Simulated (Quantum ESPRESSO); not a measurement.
# Tc: phonon dispersion

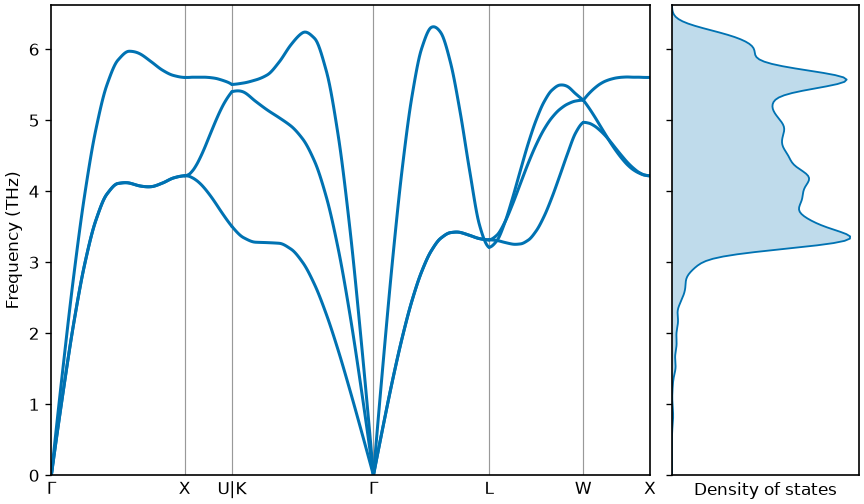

Tc (space group Fm3̄m, No. 225), a = 3.813 Å. Frequencies computed with LDA in Quantum ESPRESSO by density-functional perturbation theory on 4 × 4 × 4 wavevectors, at the computed lattice constants. The density of states beside it is slightly smoothed.

There is one atom in the primitive cell, so all three branches are acoustic. On the lines shown the spectrum ends at 6.31 THz, between L and Γ, about 50 % of the way from L. The slopes of the acoustic branches next to Γ give speeds of sound towards X of 5.1 km/s for the two transverse waves and 6.6 km/s for the longitudinal one. With these modes the heat capacity at 300 K is 96 % of the Dulong–Petit value.

| point | frequencies (THz) |
| --- | --- |
| Γ | 0.00 (3×) |
| X | 4.22 (2×), 5.60 |
| U, K | 3.50, 5.40, 5.50 |
| L | 3.21, 3.32 (2×) |
| W | 4.97, 5.28 (2×) |

Tc normally takes another structure (P6₃/mmc).

The underlying crystal structure is not the ambient form of Tc, or its cell was measured under non-ambient conditions.

Measured cost of this study's runs, whether or not they are used above (LDA, Tc, 1 atom, k-mesh 16×16×16, cutoff 97 Ry), on shared hosts:

| program | run | q-mesh | hardware | wall time |
| --- | --- | --- | --- | --- |
| Quantum ESPRESSO's pw.x | SCF | – | 4 MPI ranks of Arm Neoverse V1 | 7 s |
| Quantum ESPRESSO's ph.x | phonons by linear response | 4×4×4 | 4 MPI ranks of Arm Neoverse V1 | 47 min |
| Quantum ESPRESSO's matdyn.x | phonon dispersion | 4×4×4 | 1 thread of Arm Neoverse V1 | 0.46 s |

Each time is that of one step. Some steps read the files of earlier runs, which need not all be listed here.

[This study's Quantum ESPRESSO runs used version 7.5.]
